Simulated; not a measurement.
## V_Cl (site 2) (+1) in a 54-atom cell of K2SnCl6 (P2_1/c)

Wanted: the geometry of V_Cl (site 2) at charge +1 in K2SnCl6 (P2_1/c), and the states that it brings. We take a cell of 54 host atoms with 1 Cl taken out.

Program: an electronic-structure code. Level of theory: plane-wave PAW DFT, PBEsol; relaxation and single points of a defect supercell at fixed charge in a uniform background. Results are calculated unless marked as measured.

**1. The structure**

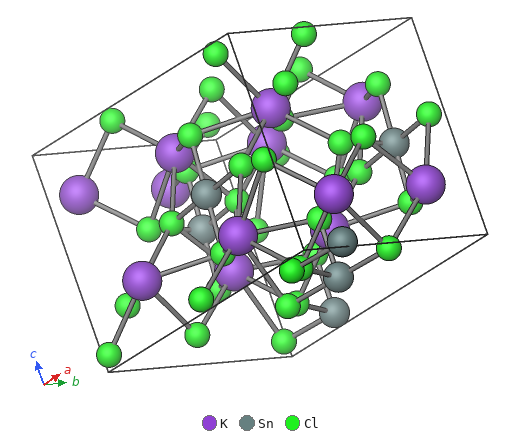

The starting structure, seen from a free direction (potassium purple, tin teal, chlorine green). Bonds to atoms that aren't drawn are left out. Some periodic images of atoms are drawn too.

The cell holds 53 atoms: 12 K, 6 Sn and 35 Cl. Its edges and angles: a = 15.861 Å, b = 10.129 Å, c = 12.111 Å, α = 66.5°, β = 120.6°, γ = 106.8°. It derives from K2SnCl6 (space group P2_1/c). Nearest the centre at fractional (0.518, 0.260, 0.469): Sn14 at 2.45 Å, K8 at 3.24 Å, K4 at 3.38 Å, K12 at 3.39 Å, Cl52 at 3.46 Å, Cl35 at 3.46 Å, Cl49 at 3.47 Å, Cl30 at 3.48 Å. The cell carries charge +1.

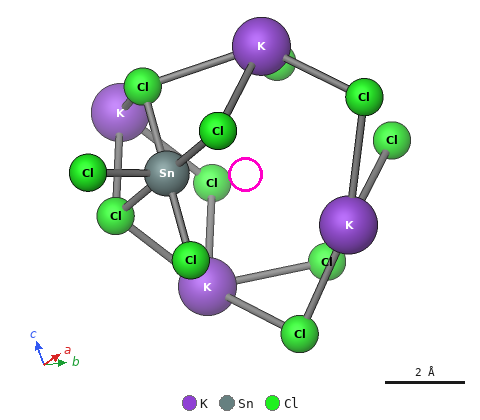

The atoms within 5 Å of the centre. A ring marks the centre wherever it is empty.

Screening for the image-charge correction: ε∞ = 2.87, ε0 = principal values (5.71, 6.14, 6.27), from a response run on this crystal (DFPT, PBEsol) at that run's own cell.

The cell's shortest repeat is 10.1 Å.

**2. Geometry, PBEsol**

Each atom starts 0.05 Å or so off its site in a random direction. Forces are taken at one point at (¼, ¼, ¼). The cell holds 1 electron fewer than the neutral one, with a uniform background that keeps it neutral on the whole.

File qp1.relax/input.yaml:

```yaml
crystal:
  lattice:
    - [14.09296941, 7.27671079, 0.02961497]
    - [-7.0464847, 7.27671079, -0.01480748]
    - [-6.96944623, 0.0, 9.90513841]
  atoms:
    - { symbol: K, position: [0.05718115, 0.38136179, 0.7491195] }
    - { symbol: K, position: [0.39051448, 0.04802845, 0.7491195] }
    - { symbol: K, position: [0.72384781, 0.71469512, 0.7491195] }
    - { symbol: K, position: [0.27615219, 0.28530488, 0.2508805] }
    - { symbol: K, position: [0.60948552, 0.95197155, 0.2508805] }
    - { symbol: K, position: [0.94281885, 0.61863821, 0.2508805] }
    - { symbol: K, position: [0.26481919, 0.79663787, 0.2491195] }
    - { symbol: K, position: [0.59815252, 0.46330454, 0.2491195] }
    - { symbol: K, position: [0.93148586, 0.12997121, 0.2491195] }
    - { symbol: K, position: [0.06851414, 0.87002879, 0.7508805] }
    - { symbol: K, position: [0.40184748, 0.53669546, 0.7508805] }
    - { symbol: K, position: [0.73518081, 0.20336213, 0.7508805] }
    - { symbol: Sn, position: [0.16666667, 0.33333333, 0.5] }
    - { symbol: Sn, position: [0.5, 0.0, 0.5] }
    - { symbol: Sn, position: [0.83333333, 0.66666667, 0.5] }
    - { symbol: Sn, position: [0.0, 0.0, 0.0] }
    - { symbol: Sn, position: [0.33333333, 0.66666667, 0.0] }
    - { symbol: Sn, position: [0.66666667, 0.33333333, 0.0] }
    - { symbol: Cl, position: [0.16615857, 0.55672598, 0.96869942] }
    - { symbol: Cl, position: [0.4994919, 0.22339265, 0.96869942] }
    - { symbol: Cl, position: [0.83282523, 0.89005931, 0.96869942] }
    - { symbol: Cl, position: [0.29228146, 0.90087267, 0.96415907] }
    - { symbol: Cl, position: [0.62561479, 0.56753934, 0.96415907] }
    - { symbol: Cl, position: [0.95894813, 0.23420601, 0.96415907] }
    - { symbol: Cl, position: [0.18423554, 0.59287992, 0.46869942] }
    - { symbol: Cl, position: [0.51756887, 0.25954658, 0.46869942] }
    - { symbol: Cl, position: [0.8509022, 0.92621325, 0.46869942] }
    - { symbol: Cl, position: [0.1490978, 0.07378675, 0.53130058] }
    - { symbol: Cl, position: [0.48243113, 0.74045342, 0.53130058] }
    - { symbol: Cl, position: [0.81576446, 0.40712008, 0.53130058] }
    - { symbol: Cl, position: [0.3301787, 0.97666716, 0.46415907] }
    - { symbol: Cl, position: [0.66351204, 0.64333383, 0.46415907] }
    - { symbol: Cl, position: [0.99684537, 0.3100005, 0.46415907] }
    - { symbol: Cl, position: [0.00315463, 0.6899995, 0.53584093] }
    - { symbol: Cl, position: [0.33648796, 0.35666617, 0.53584093] }
    - { symbol: Cl, position: [0.6698213, 0.02333284, 0.53584093] }
    - { symbol: Cl, position: [0.27771321, 0.72975885, 0.75807086] }
    - { symbol: Cl, position: [0.61104654, 0.39642552, 0.75807086] }
    - { symbol: Cl, position: [0.94437988, 0.06309219, 0.75807086] }
    - { symbol: Cl, position: [0.04105187, 0.76579399, 0.03584093] }
    - { symbol: Cl, position: [0.37438521, 0.43246066, 0.03584093] }
    - { symbol: Cl, position: [0.70771854, 0.09912733, 0.03584093] }
    - { symbol: Cl, position: [0.05562012, 0.93690781, 0.24192914] }
    - { symbol: Cl, position: [0.38895346, 0.60357448, 0.24192914] }
    - { symbol: Cl, position: [0.72228679, 0.27024115, 0.24192914] }
    - { symbol: Cl, position: [0.16717477, 0.10994069, 0.03130058] }
    - { symbol: Cl, position: [0.5005081, 0.77660735, 0.03130058] }
    - { symbol: Cl, position: [0.83384143, 0.44327402, 0.03130058] }
    - { symbol: Cl, position: [0.22726817, 0.2802039, 0.74192914] }
    - { symbol: Cl, position: [0.5606015, 0.94687056, 0.74192914] }
    - { symbol: Cl, position: [0.89393483, 0.61353723, 0.74192914] }
    - { symbol: Cl, position: [0.10606517, 0.38646277, 0.25807086] }
    - { symbol: Cl, position: [0.4393985, 0.05312944, 0.25807086] }
    - { symbol: Cl, position: [0.77273183, 0.7197961, 0.25807086] }
  supercell: [1, 1, 1]
  defects: [{ vacancy: 25 }]
total_charge: 1
basis:
  ecutwfc: 420
  xc_grid: 2
hamiltonian:
  xc: pbesol
kpoints:
  mp_grid: { grid: [1, 1, 1], shift: [0.25, 0.25, 0.25] }
scf:
  occupations: { method: fixed }
  max_iter: 100
output:
  forces: true
  charged_corrections:
    epsilon: 2.87
    static_epsilon: [[6.18, 0.0, -0.06], [0.0, 5.71, 0.0], [-0.06, 0.0, 6.23]]
relax:
  f_tol: 0.02
  max_steps: 80
  random_displacement: { amplitude: 0.05, seed: 8400 }
checkpoint:
  write: "../qp1.relax.run"
  compress: false
  write_wavefunctions: true
  write_every: 100000
```

Run with:

```console
> dft run input.yaml --threads 4 --pin off --max-ram 7536MiB --backend cpu --events-out ev --progress --plain --runs-dir out
```

Numbers of over 12 decimals in the logs are rounded to 6 here.

Output:

```text
[... repeated set-up lines and file paths are left out, and long positions are rounded to six places ...]
Engine: dft, x86_64-unknown-linux-gnu
Pseudopotentials: kind: paw
Pseudopotential: K, paw, valence charge 9, recommended cutoff 420 eV (normal), K.paw
Pseudopotential: Sn, paw, valence charge 14, recommended cutoff 420 eV (normal), Sn.paw
Pseudopotential: Cl, paw, valence charge 7, recommended cutoff 420 eV (normal), Cl.paw
Functional definition: PBEsol
  exchange = pbesol_x
  correlation = pbesol_c
Crystal: 53 atoms, lattice volume = 1525.918 Å³
Basis set: ecut = 420 eV, 29843 PW (Γ), exchange–correlation on 216×144×162 points (8 copies of the dense FFT grid, shifted against one another)
Bands: 271, of which v1, the nominal top of the filled ones, is band 218 counted from 1 (217 counted from 0)
Symmetry: 1 space group operations
k-points: 1
Non-local potential: K, projectors of the file, l = 0: 3, l = 1: 2, l = 2: 2
Non-local potential: Sn, projectors of the file, l = 0: 2, l = 1: 2, l = 2: 2, l = 3: 2
Non-local potential: Cl, projectors of the file, l = 0: 2, l = 1: 2, l = 2: 2
PAW form: soft (Blöchl's): semilocal exchange-correlation on the pseudo side does not see the compensation charge
PAW frozen core: K, regenerated for the run's functional, and the local potential with it (the file was generated under x = pbe(κ = 0.804, μ = 0.219515), c = pbe(β = 0.066725))
PAW frozen core: Sn, regenerated for the run's functional, and the local potential with it (the file was generated under x = pbe(κ = 0.804, μ = 0.219515), c = pbe(β = 0.066725))
PAW frozen core: Cl, regenerated for the run's functional, and the local potential with it (the file was generated under x = pbe(κ = 0.804, μ = 0.219515), c = pbe(β = 0.066725))
PAW one-centre angular grid: K, 110 points (default); XC on 64 Gauss nodes
PAW one-centre angular grid: Sn, 590 points (default); XC on 64 Gauss nodes
PAW one-centre angular grid: Cl, 110 points (default); XC on 64 Gauss nodes
Initial density: superposition of atomic densities (neutral atoms scaled as one to the charged cell's electrons: chi_scale 0, normalization atom), corrected by the library's trained network
Initial wavefunctions: pseudopotential atomic-orbital guess
Functional: x = pbesol(κ = 0.804, μ = 0.123457), c = pbesol(β = 0.046)
SCF iter   1: F=—  HF=-91099.611675 eV  |F-HF|=—  |Δ(HF+E_count)|=         —  Δρ=4.36e-3  dr2=9.26e-1  ethr=1.77e-3  ⟨swp⟩=5.0  Hψ=801  notcnv=0  defer=50
preconditioner: auto → Resta (q_TF=auto, 2.214 Å⁻¹)  ε∞=2.9  [insulator: Δε(μ)=1.762 eV  Ē_g=12.879 eV  n_scr=286 (ndim 8)  ℏωp=17.8 eV  f_vac=0.086  ε∞_Penn≈2.9]
SCF iter   2: F=—  HF=-91099.361873 eV  |F-HF|=—  |Δ(HF+E_count)|=   2.50e-1  Δρ=1.78e-3  dr2=1.43e-1  ethr=2.12e-4  ⟨swp⟩=3.0  Hψ=501  notcnv=0  defer=51
SCF iter   3: F=—  HF=-91099.310945 eV  |F-HF|=—  |Δ(HF+E_count)|=   5.09e-2  Δρ=6.92e-4  dr2=2.25e-2  ethr=3.28e-5  ⟨swp⟩=3.0  Hψ=434  notcnv=0  defer=51
SCF iter   4: F=—  HF=-91099.304989 eV  |F-HF|=—  |Δ(HF+E_count)|=   5.96e-3  Δρ=2.14e-4  dr2=1.57e-3  ethr=5.16e-6  ⟨swp⟩=3.0  Hψ=500  notcnv=0  defer=51
SCF iter   5: F=—  HF=-91099.306936 eV  |F-HF|=—  |Δ(HF+E_count)|=   1.95e-3  Δρ=8.12e-5  dr2=1.88e-4  ethr=3.59e-7  ⟨swp⟩=2.0  Hψ=432  notcnv=0  defer=51
SCF iter   6: F=—  HF=-91099.307048 eV  |F-HF|=—  |Δ(HF+E_count)|=   1.13e-4  Δρ=3.71e-5  dr2=4.26e-5  ethr=4.31e-8  ⟨swp⟩=3.0  Hψ=433  notcnv=0  defer=51
SCF iter   7: F=-91099.307073 eV  HF=-91099.307067 eV  |F-HF|=6.59e-6  |Δ(HF+E_count)|=   1.85e-5  Δρ=1.29e-5  dr2=5.04e-6  ethr=2.29e-9  ⟨swp⟩=5.0  Hψ=925  notcnv=0
SCF 1 converged in 7 iterations: F = -91099.307073 eV  dr2 = 5.04e-6
  greatest PAW one-centre occupation: 0.994 electrons in one spin orbital (limit 2), on the Sn atom at site 14 (counted from 0), in its partial waves of l = 2
relax step   1: F+E_penalty+E_count = -91099.30707337 eV  Δ(F+E_penalty+E_count) = +0.000e0 eV  max|allowed force component| = 1.702e0 eV/Å  Δτ_max = 0.0000 Å  (7 SCF iters, dr2 threshold 1.00e-5 eV, accepted)
[... the SCF cycles and remarks between the steps are left out from here to the last step ...]
relax step   2: F+E_penalty+E_count = -91100.15875254 eV  Δ(F+E_penalty+E_count) = -8.517e-1 eV  max|allowed force component| = 4.631e-1 eV/Å  Δτ_max = 0.1909 Å  (5 SCF iters, dr2 threshold 1.00e-4 eV, accepted)
relax step   3: F+E_penalty+E_count = -91100.45728203 eV  Δ(F+E_penalty+E_count) = -2.985e-1 eV  max|allowed force component| = 1.614e-1 eV/Å  Δτ_max = 0.2000 Å  (7 SCF iters, dr2 threshold 1.34e-5 eV, accepted)
relax step   4: F+E_penalty+E_count = -91100.51107745 eV  Δ(F+E_penalty+E_count) = -5.380e-2 eV  max|allowed force component| = 5.428e-2 eV/Å  Δτ_max = 0.0853 Å  (6 SCF iters, dr2 threshold 1.93e-6 eV, accepted)
relax step   5: F+E_penalty+E_count = -91100.53510659 eV  Δ(F+E_penalty+E_count) = -2.403e-2 eV  max|allowed force component| = 1.232e-1 eV/Å  Δτ_max = 0.2000 Å  (8 SCF iters, accepted)
relax step   6: F+E_penalty+E_count = -91100.55591311 eV  Δ(F+E_penalty+E_count) = -2.081e-2 eV  max|allowed force component| = 7.256e-2 eV/Å  Δτ_max = 0.2000 Å  (7 SCF iters, dr2 threshold 1.72e-6 eV, accepted)
relax step   7: F+E_penalty+E_count = -91100.56418362 eV  Δ(F+E_penalty+E_count) = -8.271e-3 eV  max|allowed force component| = 6.225e-2 eV/Å  Δτ_max = 0.1917 Å  (7 SCF iters, dr2 threshold 1.83e-6 eV, accepted)
relax step   8: F+E_penalty+E_count = -91100.56967876 eV  Δ(F+E_penalty+E_count) = -5.495e-3 eV  max|allowed force component| = 1.336e-1 eV/Å  Δτ_max = 0.1668 Å  (7 SCF iters, dr2 threshold 1.34e-6 eV, accepted)
relax step   9: F+E_penalty+E_count = -91100.57351606 eV  Δ(F+E_penalty+E_count) = -3.837e-3 eV  max|allowed force component| = 1.805e-1 eV/Å  Δτ_max = 0.1670 Å  (6 SCF iters, dr2 threshold 1.31e-5 eV, accepted)
relax step  10: F+E_penalty+E_count = -91100.58252511 eV  Δ(F+E_penalty+E_count) = -9.009e-3 eV  max|allowed force component| = 1.423e-2 eV/Å  Δτ_max = 0.0868 Å  (5 SCF iters, dr2 threshold 3.26e-5 eV, accepted)
relax step  11: F+E_penalty+E_count = -91100.58252625 eV  Δ(F+E_penalty+E_count) = -1.137e-6 eV  max|allowed force component| = 1.424e-2 eV/Å  Δτ_max = 0.0000 Å  (4 SCF iters, accepted)
relax step  12: F+E_penalty+E_count = -91100.58358558 eV  Δ(F+E_penalty+E_count) = -1.059e-3 eV  max|allowed force component| = 3.339e-2 eV/Å  Δτ_max = 0.0589 Å  (7 SCF iters, accepted)
relax step  13: F+E_penalty+E_count = -91100.58437213 eV  Δ(F+E_penalty+E_count) = -7.866e-4 eV  max|allowed force component| = 7.651e-2 eV/Å  Δτ_max = 0.0900 Å  (6 SCF iters, dr2 threshold 1.12e-6 eV, accepted)
relax step  14: F+E_penalty+E_count = -91100.58528833 eV  Δ(F+E_penalty+E_count) = -9.162e-4 eV  max|allowed force component| = 5.207e-2 eV/Å  Δτ_max = 0.0112 Å  (4 SCF iters, dr2 threshold 5.85e-6 eV, accepted)
relax step  15: F+E_penalty+E_count = -91100.58718507 eV  Δ(F+E_penalty+E_count) = -1.897e-3 eV  max|allowed force component| = 1.152e-2 eV/Å  Δτ_max = 0.0527 Å  (6 SCF iters, dr2 threshold 1.26e-6 eV, accepted)
relax step  16: F+E_penalty+E_count = -91100.58718514 eV  Δ(F+E_penalty+E_count) = -6.967e-8 eV  max|allowed force component| = 1.145e-2 eV/Å  Δτ_max = 0.0000 Å  (2 SCF iters, accepted)
relax step  17: F+E_penalty+E_count = -91100.58802092 eV  Δ(F+E_penalty+E_count) = -8.358e-4 eV  max|allowed force component| = 2.424e-2 eV/Å  Δτ_max = 0.0983 Å  (7 SCF iters, accepted)
relax step  18: F+E_penalty+E_count = -91100.58816183 eV  Δ(F+E_penalty+E_count) = -1.409e-4 eV  max|allowed force component| = 2.040e-2 eV/Å  Δτ_max = 0.0142 Å  (5 SCF iters, dr2 threshold 5.81e-7 eV, accepted)
SCF iter   1: F=—  HF=-91100.587022 eV  |F-HF|=—  |Δ(HF+E_count)|=         —  Δρ=1.76e-4  dr2=3.95e-4  ethr=9.27e-7  ⟨swp⟩=5.0  Hψ=683  notcnv=0  defer=51
SCF iter   2: F=—  HF=-91100.586890 eV  |F-HF|=—  |Δ(HF+E_count)|=   1.32e-4  Δρ=7.32e-5  dr2=5.87e-5  ethr=9.07e-8  ⟨swp⟩=2.0  Hψ=399  notcnv=0  defer=47
SCF iter   3: F=—  HF=-91100.588263 eV  |F-HF|=—  |Δ(HF+E_count)|=   1.37e-3  Δρ=1.66e-5  dr2=3.43e-6  ethr=1.35e-8  ⟨swp⟩=2.0  Hψ=411  notcnv=0  defer=47
SCF iter   4: F=—  HF=-91100.588264 eV  |F-HF|=—  |Δ(HF+E_count)|=   2.32e-7  Δρ=3.25e-6  dr2=2.22e-7  ethr=7.88e-10  ⟨swp⟩=2.0  Hψ=423  notcnv=0  defer=47
SCF iter   5: F=-91100.588264 eV  HF=-91100.588264 eV  |F-HF|=1.98e-8  |Δ(HF+E_count)|=   5.95e-8  Δρ=1.06e-6  dr2=2.47e-8  ethr=2.29e-11  ⟨swp⟩=5.0  Hψ=922  notcnv=0
SCF 19 converged in 5 iterations: F = -91100.588264 eV  dr2 = 2.47e-8
relax step  19: F+E_penalty+E_count = -91100.58826378 eV  Δ(F+E_penalty+E_count) = -1.019e-4 eV  max|allowed force component| = 1.271e-2 eV/Å  Δτ_max = 0.0071 Å  (5 SCF iters, accepted)
NSCF: frozen V_eff on 1 k-points
the band table was solved once a step of the walk had ended and its energy, with any forces and stress, was formed, with the checks that follow a solve (1373 applications of the Hamiltonian). They found nothing against the state; [...]
SCF converged after 5 iterations
Free energy (F): -91100.588264 eV
Harris-Foulkes:  -91100.588264 eV  (|F-HF|=1.98e-8)
Internal energy: -91100.588264 eV  (E = F + TS)
E sigma→0 (E₀):  -91100.588264 eV
Fermi energy:    1.523023 eV
--- Per-component energies (eV) ---
  E_band       = -3206.905482
  E_kinetic    = 9788.345616
  E_local      = -26788.463963  (includes V_loc(G=0)·N_el)
  E_nonlocal   = 1005.515052
  E_hartree    = 11003.192328
  E_xc         = -7560.326915
  E_vxc        = -6762.909656  (∫ρ·V_xc dr)
  E_paw        = -56039.488618  (= ΣΔE_a)
  E_vpaw       = -2455.780862  (= ΣTr[D̂ρ^β])
  E_aug_tail   = 0.003247  (compensation charges beyond the density's cutoff)
  E_ewald      = -22515.113794
  E_core_change = 5.748784  (= ΣΔE_core)
  E_smearing   = -0.000000  (= −TS)
  E_closure    = -0.000000  (closes the sum)
  E_deformation_potential = 9.911776  (in the stress; not in F)
  Σ components = -91100.588264   (vs F -91100.588264, Δ=0.00e0)
--- Forces (eV/Å), atoms counted from 1 ---
  atom   1  K      0.00065029    -0.00007935     0.00035284
  atom   2  K      0.00094128     0.00096395    -0.00196753
  [... 1 atom left out ...]
  atom   4  K      0.00267711     0.00013806     0.00072528
  [... 3 atoms left out ...]
  atom   8  K     -0.00146243     0.00006988    -0.00033785
  [... 3 atoms left out ...]
  atom  12  K      0.00008717     0.00075661     0.00017203
  [... 1 atom left out ...]
  atom  14  Sn    -0.01271571     0.00445293     0.00050458
  [... 15 atoms left out ...]
  atom  30  Cl     0.00053654    -0.00001253     0.00178554
  [... 3 atoms left out ...]
  atom  34  Cl     0.00003013     0.00008857    -0.00029860
  atom  35  Cl     0.00482742     0.00067322    -0.00133790
  [... 1 atom left out ...]
  atom  37  Cl     0.00152442    -0.00038711    -0.00054249
  [... 11 atoms left out ...]
  atom  49  Cl    -0.00099812    -0.00005776    -0.00049686
  [... 2 atoms left out ...]
  atom  52  Cl     0.00119472     0.00206783    -0.00226242
  [... 1 atom left out ...]
  max |Σ_I F_I| component: 7.54e-5 eV/Å
--- Charged-cell corrections in eV (Makov–Payne, q = +1.000 e, ε = [[6.180, 0.000, -0.060], [0.000, 5.710, 0.000], [-0.060, 0.000, 6.230]]) ---
  F (periodic)     = -91100.588264  (uncorrected; the corrections below are reported, never added to it)
  E_corr1          = +0.288412  (monopole, q²α_M/2ε̄L, of the cell on which ε is isotropic)
  F Makov-Payne    = -91100.299851  (F + E_corr1; no measured alignment; for a localised charge, not one spread in a band: unchecked)
  no potential alignment in this run, which stands beside a crystal: run the host's input off dft write-host-input, and read the two finished runs by dft place-levels (neither reads a slab, a wire or a sheet, whose cell leaves a vacuum)
--- Band table (eV) ---
  k-point 0: bands = ["-25.8649", "-25.8621", "-25.7807", "-25.7465", [... 263 left out ...] "10.1205", "10.1407", "10.1787", "10.2302"]
--- Relaxed structure (19 steps of the walk, 19 accepted, 0 SCFs on fresh bases) ---
  F+E_penalty+E_count = -91100.58826378 eV   max|allowed force component| = 1.271e-2 eV/Å
  atoms:
    - { symbol: K, position: [0.066820, 0.385355, 0.749102] }
    - { symbol: K, position: [0.377204, 0.051727, 0.756084] }
    [... 1 atom left out ...]
    - { symbol: K, position: [0.246721, 0.264319, 0.235176] }
    [... 3 atoms left out ...]
    - { symbol: K, position: [0.597577, 0.477666, 0.231246] }
    [... 3 atoms left out ...]
    - { symbol: K, position: [0.765269, 0.240770, 0.768023] }
    [... 1 atom left out ...]
    - { symbol: Sn, position: [0.498075, -0.014147, 0.511143] }
    [... 15 atoms left out ...]
    - { symbol: Cl, position: [0.331044, 0.965669, 0.476076] }
    [... 3 atoms left out ...]
    - { symbol: Cl, position: [0.332374, 0.356790, 0.527906] }
    - { symbol: Cl, position: [0.665195, 0.016574, 0.540472] }
    [... 1 atom left out ...]
    - { symbol: Cl, position: [0.610434, 0.405828, 0.750698] }
    [... 11 atoms left out ...]
    - { symbol: Cl, position: [0.561404, 1.024257, 0.721225] }
    [... 2 atoms left out ...]
    - { symbol: Cl, position: [0.457210, 0.167805, 0.299693] }
    [... 1 atom left out ...]
```

Run time: 2.1 min. Hardware: 4 threads of Intel Xeon 6975P-C (Granite Rapids), shared host; peak memory 2.5 GiB.

[end of part 1 of 2]

[Logs are printed without paths, hosts, clocks, repeated set-up lines and the standing remarks that a program may print on its own settings, such as how far it seeks lower states.]

[Hosts, paths, dates, database ids (printed as entryN), source tags and the programs' standing remarks are cut or masked in the printed files.]

[A defect's name tells the site on which it was built; relaxed atoms can leave that site.]

[For some hosts the program warned that the k-mesh of the response run may be too coarse for force constants and the static dielectric constant; such warnings are not shown here.]
